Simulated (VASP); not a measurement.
# Ni: electron bands by spin

Nickel (Ni) in the cubic space group Fm3̄m, a = 3.423 Å. Calculated in VASP with the LDA functional (10 × 10 × 10 k-points). The cell of 1 atom carries a moment of 0.66 μB. Zero is the Fermi level, the same for both spins.

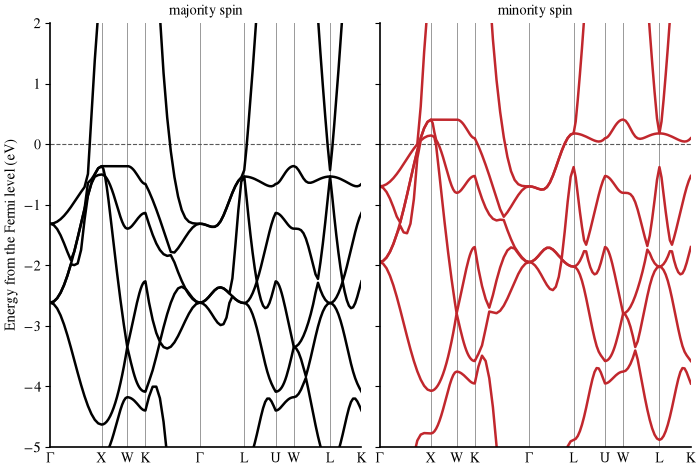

One majority band crosses the Fermi level. Four minority bands cross the Fermi level. The bands are those of this one magnetic state; whether another order of the moments lies lower isn't tested here.

The run (VASP, SCF and bands, LDA, spin-polarised, Ni, 1 atom, k-mesh 10×10×10, cutoff 400 eV) took 8.2 s on 2 MPI ranks of AMD EPYC 9R45 (Zen 5), shared host.
